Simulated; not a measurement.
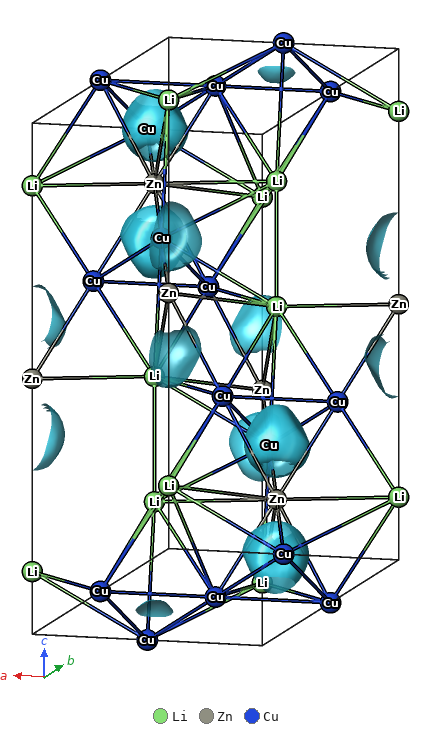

Figure. Li₂ZnCu₃. Density of the crystal less the densities of its Li sublattice and of the rest (Zn and Cu), each computed alone with the atoms in place (the rest with spin, the Li sublattice without): cyan surfaces at −0.015, none at +0.015 e/Å³, in the conventional cell seen at an oblique angle (the regions close to the nuclei are left out). Cores are masked to 0.8 Å (Li), 0.8 Å (Zn) and 0.9 Å (Cu).

Space group R-3m. The cell comes from a database of computed structures, not from a measurement.

Theory: DFT r2SCAN, scalar-relativistic, plane waves, PAW.

Core electrons are frozen (PAW), so the fields are smoothed inside the atomic spheres.

The calculation's input:

```
crystal:
  lattice:
    - [-2.431588445, 4.2116347298, 0.0]
    - [-4.86317689, 0.0, 0.0]
    - [-2.431588445, 1.4038782433, 4.0315969576]
  atoms:
    - { symbol: Li, position: [0.12257795, 0.12257795, 0.63226615] }
    - { symbol: Li, position: [0.87742205, 0.87742205, 0.36773385] }
    - { symbol: Zn, position: [0.5, 0.5, 0.5] }
    - { symbol: Cu, position: [0.5, 0.0, 0.0] }
    - { symbol: Cu, position: [0.5, 0.5, 0.0] }
    - { symbol: Cu, position: [0.0, 0.5, 0.0] }
basis:
  ecutwfc: 500
  fft_grid_basis: typed
kpoints:
  mp_grid: { grid: [9, 9, 8] }
hamiltonian:
  xc: r2scan
  pseudopotentials: { kind: paw }
scf:
  occupations: { method: gaussian, width: 0.05 }
output:
  forces: true
  stress: true
  eigenvalues: true
  bader: true
  write_density: true
  volumetric_format: npy
  elf: true
```

Launched as:

```sh
dft run input.yaml --threads 2 --pin off --max-ram 4096MiB --backend cpu --events-out ev --progress --plain --runs-dir out
```

The picture shows the conventional cell (a = 4.86 Å, b = 4.86 Å, c = 12.09 Å, α = 90.00°, β = 90.00°, γ = 120.00°).

> How does charge move when the Li sublattice is put in?

Over the whole cell, outside the masked cores, the largest gain, 0.014 e/Å³, lies 1.2 Å from a zinc nucleus and 1.7 Å from a lithium one, and the largest loss, 0.03 e/Å³, lies 1.4 Å from a zinc nucleus and 1.5 Å from a copper one.
About 0.2 e is rearranged for each Li atom.
By Bader's partition Li carries +0.87 e, so it gives electrons to the rest. Among metals such charges hang on how the charge between the atoms is shared out.

> How much energy binds the Li sublattice to the rest, with both frozen?

E(crystal) − E(Li sublattice) − E(rest) is −2.1 eV for each Li atom (negative: bound). The references are the frozen sublattices, not the elements, so this isn't a formation energy. A moment in a sublattice run without spin would make it less negative.

Run times: 3 timed runs behind this (inputs of 2 to 6 atoms) needed 40 s to 5.1 min of wall time each, on 2 threads of Arm Neoverse N1. The hosts were shared, so the times are rough. The program was a development build.
